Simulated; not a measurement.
# TaC: vibrational heat capacity

TaC (space group Fm3̄m, No. 225), a = 4.440 Å. The phonons behind the curve were computed with PBEsol from force constants that density-functional perturbation theory gave on 4 × 4 × 4 wavevectors (a plane-wave cutoff of 420 eV and 16 × 16 × 16 k-points), at the computed lattice constants.

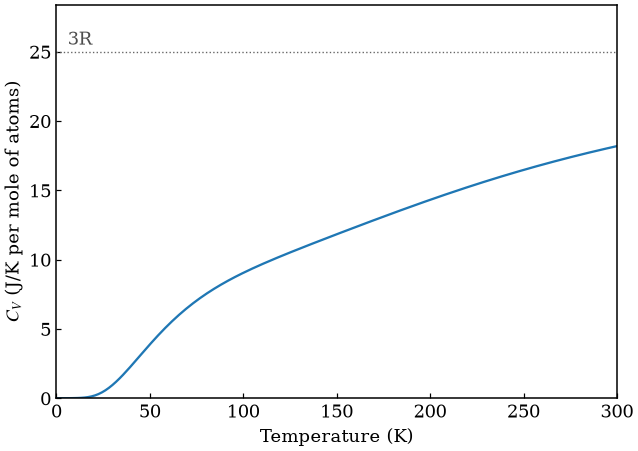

At 300 K the heat capacity is 18.2 J/K per mole of atoms, 73 % of the classical 3R = 24.9. Half of 3R is reached at 163 K. The highest phonon frequency is 697 cm⁻¹, which corresponds to 1003 K: far below that temperature the stiffest modes are hardly excited. All of this is harmonic, at constant volume.

Cost of the run (DFPT phonons, PBEsol, TaC, 2 atoms, k-mesh 16×16×16, cutoff 420 eV, q-mesh 4×4×4): 3.9 min of wall time on 4 threads of Arm Neoverse V1, shared host.
